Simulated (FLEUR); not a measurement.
# Sb: 7 runs along one coordinate

System: Sb (Pm-3m, 1 atom in the cell).
Method: Kohn-Sham DFT of a periodic cell, PBEsol, all-electron, no spin polarisation (FLEUR MaX-R8.1 (later development tree)).

The 7 runs differ only in the geometry, by an even scaling of the cell at fixed fractional positions. The structure derives from an entry of the Crystallography Open Database.

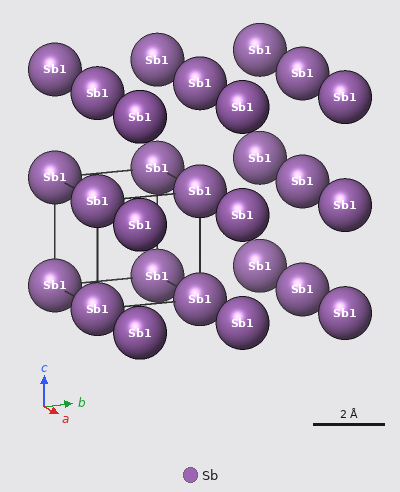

Figure 1. The structure of run 4 (spheres-only view of the cell of the calculation, repeated 2 × 2 × 2, seen slightly off an axis; atoms are numbered from 1 in the order of the input). An atom can appear more than once, as a periodic image.

## Input of run 4
```
<?xml version="1.0" encoding="UTF-8" standalone="no"?>
<fleurInput fleurInputVersion="0.39">
   <comment>
      Sb                                                                                                  
   </comment>
   <calculationSetup>
      <cutoffs Kmax="4.1" Gmax="12.7" GmaxXC="12.7" numbands="0"/>
      <scfLoop itmax="60" minDistance="0.00001" maxIterBroyd="15" imix="Anderson" alpha="0.05" precondParam="0.0" spinf="2.0" sdNocoIR="T"/>
      <coreElectrons ctail="T" frcor="F" kcrel="0" coretail_lmax="0"/>
      <xcFunctional name="PBEs" relativisticCorrections="F"/>
      <magnetism jspins="1"/>
      <soc l_soc="F" theta="0.0" phi="0.0" spav="F"/>
      <expertModes spex="0" secvar="F"/>
      <geometryOptimization l_f="T" forcealpha="1.0" forcemix="BFGS" epsdisp="0.0005" epsforce="0.0002"/>
      <ldaU l_linMix="F" mixParam="0.05" spinf="1.0"/>
   </calculationSetup>
   <cell>
      <bzIntegration valenceElectrons="21.0" mode="hist" fermiSmearingEnergy="0.00183747">
         <kPointListSelection listName="default-1"/>
         <!-- k-points included here -->
         <xi:include xmlns:xi="http://www.w3.org/2001/XInclude" href="kpts.xml"> </xi:include>
      </bzIntegration>
      <!-- symmetry operations included here -->
      <xi:include xmlns:xi="http://www.w3.org/2001/XInclude" href="sym.xml"> </xi:include>
      <bulkLattice scale="1.0">
         <bravaisMatrix>
            <row-1>    5.9715345537360003     0.0000000000000000     0.0000000000000000</row-1>
            <row-2>    0.0000000000000000     5.9715345537360003     0.0000000000000000</row-2>
            <row-3>    0.0000000000000000     0.0000000000000000     5.9715345537360003</row-3>
         </bravaisMatrix>
      </bulkLattice>
   </cell>
   <atomSpecies>
      <species name="Antimony (Sb)" element="Sb" atomicNumber="51">
         <mtSphere radius="2.66" gridPoints="879" logIncrement="0.015"/>
         <atomicCutoffs lmax="10" lnonsphr="10"/>
         <electronConfig flipSpins="F">
            <coreConfig>(1s1/2) (2s1/2) (2p1/2) (2p3/2) (3s1/2) (3p1/2) (3p3/2) (4s1/2) (3d3/2) (3d5/2)</coreConfig>
            <valenceConfig>(4p1/2) (4p3/2) (5s1/2) (4d3/2) (4d5/2) (5p1/2) (5p3/2)</valenceConfig>
            <stateOccupation state="(5p1/2)" spinUp="0.500000" spinDown="0.500000"/>
            <stateOccupation state="(5p3/2)" spinUp="1.000000" spinDown="1.000000"/>
         </electronConfig>
         <energyParameters s="5" p="5" d="5" f="4"/>
         <lo type="SCLO" l="1" n="4" eDeriv="0"/>
         <lo type="SCLO" l="1" n="4" eDeriv="1"/>
         <lo type="SCLO" l="2" n="4" eDeriv="0"/>
         <lo type="SCLO" l="2" n="4" eDeriv="1"/>
         <lo type="SCLO" l="0" n="5" eDeriv="2"/>
         <lo type="SCLO" l="3" n="4" eDeriv="2"/>
      </species>
   </atomSpecies>
   <atomGroups>
      <atomGroup species="Antimony (Sb)">
         <relPos label="                   1">.0000000000 .0000000000 .0000000000</relPos>
         <force calculate="T" relaxXYZ="TTT"/>
      </atomGroup>
   </atomGroups>
   <output dos="F" band="F" slice="F">
      <checks vchk="F" cdinf="F"/>
      <bandDOS minEnergy="-.5*Htr" maxEnergy="0.5*Htr" sigma="0.015" storeEVData="T"/>
      <vacuumDOS vacdos="F" integ="F" star="F" nstars="0" locx1="0.0" locy1="0.0" locx2="0.0" locy2="0.0" nstm="0" tworkf="0.0"/>
      <unfoldingBand unfoldBand="F" supercellX="1" supercellY="1" supercellZ="1"/>
      <plotting iplot="0" polar="F">
         <plot TwoD="T" vec1="  1.0  0.0  0.0" vec2="  0.0  1.0  0.0" vec3="  0.0  0.0  1.0" zero="  0.0  0.0  0.0" file="plot"/>
      </plotting>
      <chargeDensitySlicing numkpt="0" minEigenval="0.0" maxEigenval="0.0" nnne="0" pallst="F"/>
      <specialOutput eonly="F"/>
      <moessbauerParams electricFieldGradient="T" isomerShift="T" coreHyperfine="T" valenceHyperfine="T"/>
      <magneticCircularDichroism mcd="F" energyLo="-10.0" energyUp="0.0"/>
   </output>
  <!-- We include the file relax.xml here to enable relaxations (see documentation) -->
  <xi:include xmlns:xi="http://www.w3.org/2001/XInclude" href="relax.xml"> <xi:fallback/> </xi:include>
</fleurInput>
```

Command:
```bash
inpgen -f crystal.txt -profile fastHighL; fleur_MPI
```

Lattice vectors (Å) and fractional positions of run 4:
```
   3.160000    0.000000    0.000000
   0.000000    3.160000    0.000000
   0.000000    0.000000    3.160000
Sb  0.000000  0.000000  0.000000
```

Run 3 has the same physical settings and fractional positions; its lattice vectors (Å) are:
```
   3.138791    0.000000    0.000000
   0.000000    3.138791    0.000000
   0.000000    0.000000    3.138791
```

## Results, with one run withheld

| run | volume per atom (Å³) | free energy per atom, from the lowest run given (meV) |
| --- | --- | --- |
| 1 | 29.661 | 0.00 |
| 2 | 30.292 | 8.60 |
| 3 | 30.923 | ? |
| 4 | 31.554 | 38.07 |
| 5 | 32.186 | 58.00 |
| 6 | 32.817 | 80.81 |
| 7 | 33.448 | 106.19 |

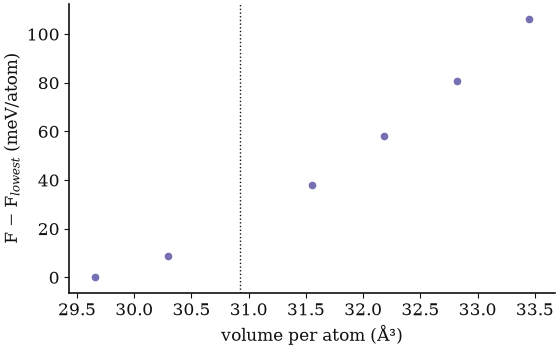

Figure 2. Free energy per atom of the runs given; the dotted line marks run 3.

What should run 3 give?

A cubic polynomial in V^(−2/3) (the Birch–Murnaghan form), fitted to the 6 runs given, misses them by at most 0.01 meV per atom. With x = V^(−2/3) − 0.10002 Å⁻², it reads F = 39.799 − 13998 x + 1.0946e+06 x² + 4.178e+06 x³ (meV per atom). At run 3 it gives 21.46 meV per atom, and the run itself gives 21.47. The fit has no minimum inside this range.

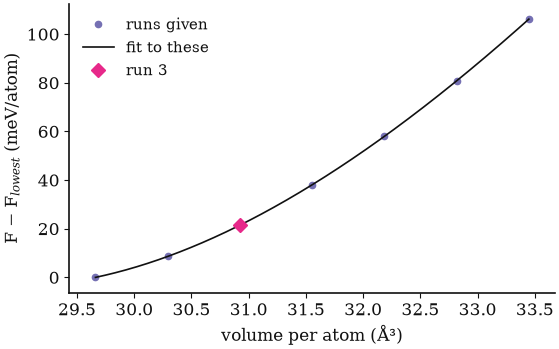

Figure 3. The fit and the withheld run.

## Output (run 3)
```
Welcome to FLEUR        (www.flapw.de)
      MaX-Release 8.1          (www.max-centre.eu)

 ========== k-point set info ==========
 Selected k-point list: default-1
 k-point list type: mesh
 8 x 8 x 8
 Number of k points: 35

 ------------Calculation Setup---------------------------
 Number of MPI-tasks      :            1
 Number of PE/node        :            1
 Number of OMP-threads    :            1
 Most efficient MPI parallelization for:
           1           5           7          35
 Additional eigenvalue parallelization possible
 Number of basis functions:          322
 Approximate size of matrices (H+S) per k-point:         0.002 GB
 --------------------------------------------------------

 Iteration:     1   Distance:       4.61525069 me/bohr^3

 Iteration:     2   Distance:       4.32528937 me/bohr^3

 Iteration:     3   Distance:       1.29261518 me/bohr^3

 Iteration:     4   Distance:       0.11805022 me/bohr^3

 Iteration:     5   Distance:       0.10150388 me/bohr^3

 Iteration:     6   Distance:       0.00584036 me/bohr^3

 Iteration:     7   Distance:       0.00247099 me/bohr^3

 Iteration:     8   Distance:       0.00088210 me/bohr^3

 Iteration:     9   Distance:       0.00005437 me/bohr^3

 Iteration:    10   Distance:       0.00004844 me/bohr^3

 Iteration:    11   Distance:       0.00000216 me/bohr^3

 ********************************************************************
 Run finished successfully
 Stop message:
   all done
 ********************************************************************
```

Wall-clock times: PBEsol equation of state (6 runs), 9.5 to 9.8 s each; PBEsol single point, 16 s. They ran on one thread of Intel Xeon 6975P-C (Granite Rapids). This isn't a like-for-like benchmark. The hosts were shared with other jobs, which can slow a run.
